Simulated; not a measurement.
# Single-point calculation, with input and output: SnH$_{4}$Se

SnH$_{4}$Se, computed with RKS CAM-B3LYP-D4/def2-TZVPP.

The geometry comes from this level: PBE0-D4/def2-TZVP.

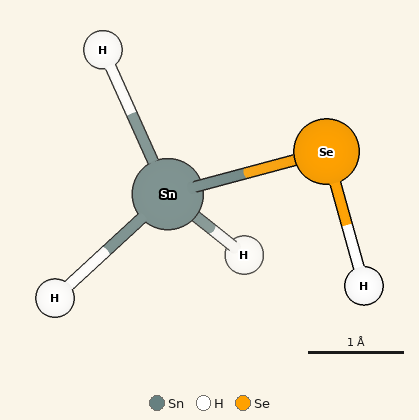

The structure as given in the input (ball-and-stick view, seen at a tilt). Sticks mark near contacts.

Key numbers:

```json
{"quantity": "outcome", "value": "converged"}
{"quantity": "total energy", "value": "−71249.4901 eV"}
{"quantity": "mean-field energy", "value": "−71249.3907 eV"}
{"quantity": "dispersion energy", "value": "−0.0994 eV"}
{"quantity": "SCF solution under orbital rotations", "value": "stable"}
{"quantity": "hardware", "value": "8 threads of Arm Neoverse V2, 23 GiB of memory available, shared host"}
{"quantity": "wall time", "value": "0.9 s (CPU time 5.5 s)"}
{"quantity": "peak memory", "value": "0.47 GiB"}
```

Input file:
```yaml
crystal:
  periodic: [false, false, false]
  atoms:
    - {symbol: Sn, position_ang: [-1.273193, -0.652087, -0.757175]}
    - {symbol: H, position_ang: [-1.368589, -2.044670, -1.736558]}
    - {symbol: H, position_ang: [-0.799298, -1.078974, 0.824245]}
    - {symbol: H, position_ang: [-2.750172, 0.193519, -0.747411]}
    - {symbol: Se, position_ang: [0.401869, 0.972487, -1.742877]}
    - {symbol: H, position_ang: [1.498332, 0.001846, -1.627863]}
basis:
  gaussian: {orbitals: def2-TZVPP}
hamiltonian: {xc: {name: CAM-B3LYP}, dispersion: d4}
```

Command:
```bash
dft run in.yaml --threads 8 --pin off --events-out ev --progress --plain --max-ram 19148MiB
```

Output:
```
Functional definition: CAM-B3LYP
  name "CAM-B3LYP"
  cite "Yanai, Tew & Handy, Chem. Phys. Lett. 393, 51 (2004) doi:10.1016/j.cplett.2004.06.011"
  cite "Iikura, Tsuneda, Yanai & Hirao, J. Chem. Phys. 115, 3540 (2001) doi:10.1063/1.1383587"
  cite "Becke, Phys. Rev. A 38, 3098 (1988) doi:10.1103/PhysRevA.38.3098"
  cite "Lee, Yang & Parr, Phys. Rev. B 37, 785 (1988) doi:10.1103/PhysRevB.37.785"
  cite "Vosko, Wilk & Nusair, Can. J. Phys. 58, 1200 (1980) doi:10.1139/p80-159"
  parameter alpha = 0.19
  parameter beta = 0.46
  parameter omega = 0.33/bohr
  parameter ac = 0.81
  # Exact exchange under (alpha + beta erf(omega r))/r, Becke's under what is left of 1/r.
  exchange = (1 - alpha - beta)*b88_x + beta*b88_x_sr(omega) + alpha*exact_x + beta*exact_x_lr(omega)
  correlation = (1 - ac)*vwn5_c + ac*lyp_c
1077 factors; their error is unknown
235 factors; integrals over basis functions are off by at most 2.2e-5 eV
mean field evaluation 1: about -71248.6080 eV, gradient 1.3e1 eV
mean field evaluation 2: about -71248.8503 eV, gradient 9.1e0 eV
mean field evaluation 4: about -71249.0256 eV, gradient 4.3e-1 eV
mean field evaluation 8: about -71249.3904 eV, gradient 3.9e-1 eV
mean field evaluation 16: about -71249.3905 eV, gradient 2.9e-5 eV
mean field -71249.39052563 eV, -2618.3668072454 hartree, gradient 2.9e-5 eV, S^2 0.000000; 0 other end points of the search recorded, 0 dependent functions left out
reference -71249.39065237 eV, -2618.3668119029 hartree; 30, 30 occupied and 124, 124 virtual orbitals, 1077 factors
Total energy: -71249.49007752 eV, -2618.3704657100 hartree
```
